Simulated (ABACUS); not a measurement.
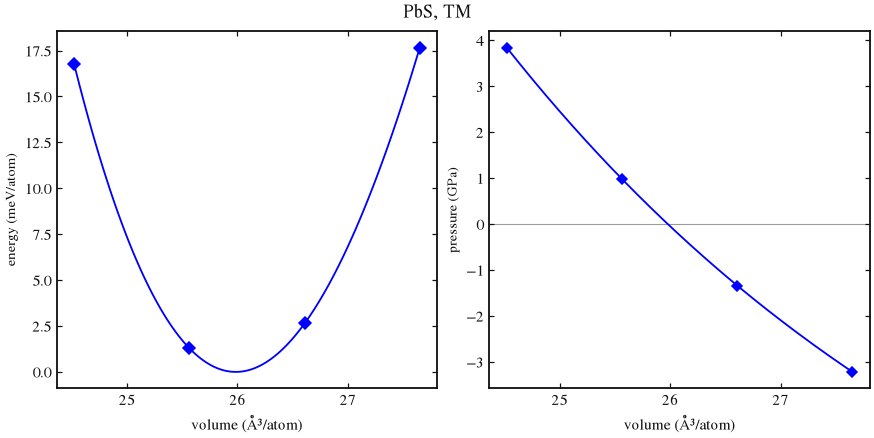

The picture above shows the energy and pressure against volume for PbS, space group Fm-3m (No. 225).

Cell as given: a = 4.194 Å, b = 4.194 Å, c = 4.194 Å, α = 60.00°, β = 60.00°, γ = 60.00°; 2 atoms.

Computed with ABACUS 3.10.1: DFT in plane waves or numerical atomic orbitals with pseudopotentials, no spin polarisation; energies at scaled volumes of the given cell, shape and fractions fixed, counted from the fit's minimum, third-order Birch-Murnaghan fit. Level: TM.

- k mesh: 5×5×5
- occupations: Fermi–Dirac
- smearing width: 0.05 eV
- potentials: SG15 ONCV 1.2 PBE
- wave cutoff: 993.2 eV
- density cutoff: 3973 eV
- program settings: basis pw

Question: How stiff is the solid, and where is its volume at rest?

Answer: A third-order Birch–Murnaghan fit gives V0 = 25.98 Å³/atom, B0 = 59 GPa and B′ = 4.2.

Question: How does the pressure vary with volume?

Answer: It falls from 3.84 GPa at volume 24.52 Å³/atom to −3.22 GPa at 27.65 Å³/atom, and changes sign near 26.0 Å³/atom.

Caveats: spin-orbit coupling left out, heavy elements.

The computed values:

```json
{"volume (Å³/atom)": "24.52", "energy (meV/atom)": "16.78", "pressure (GPa)": "3.84"}
{"volume (Å³/atom)": "25.56", "energy (meV/atom)": "1.29", "pressure (GPa)": "0.98"}
{"volume (Å³/atom)": "26.61", "energy (meV/atom)": "2.63", "pressure (GPa)": "-1.34"}
{"volume (Å³/atom)": "27.65", "energy (meV/atom)": "17.65", "pressure (GPa)": "-3.22"}
```

Timing: 4 of the runs behind this (TM equation of state; inputs of 2 atoms) took 13 to 14 s of wall time each, on 4 MPI ranks of AMD EPYC 7R43 (Zen 3). The hosts were shared, so the times are rough.
